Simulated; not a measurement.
# Structure of CaTi₂O₄

CaTi₂O₄ in the orthorhombic space group Cmcm; a = 2.990 Å, b = 9.608 Å and c = 9.919 Å. The picture shows the structure after relaxing cell and atoms with LDA.

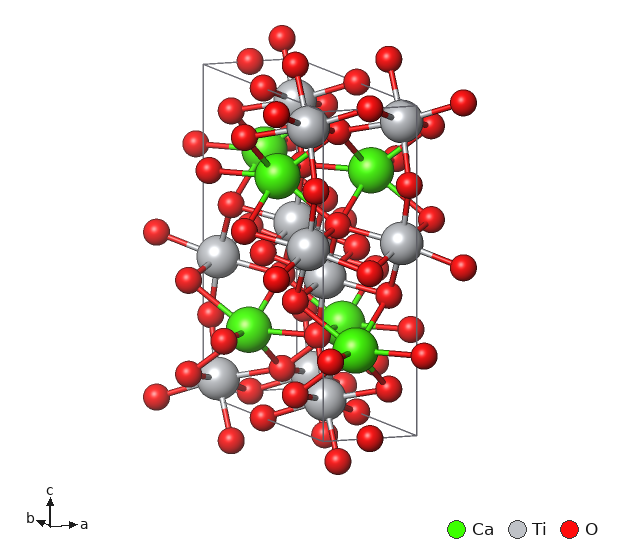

Thin lines mark the conventional cell. Atoms beyond the cell are drawn where they complete the neighbours of those inside.

**How many O atoms surround each Ca, and how are they arranged?** Six O, at the corners of a trigonal prism, 2.30–2.32 Å away.

**How many O atoms surround each Ti, and how are they arranged?** Six O, at the corners of a distorted octahedron, one at 1.93 Å and five at 2.01–2.07 Å.

Cost of the run (cell relaxation, LDA, CaTi2O4, 14 atoms, k-mesh 10×10×4, cutoff 420 eV): 77 s of wall time on 8 threads of Arm Neoverse V2, shared host.
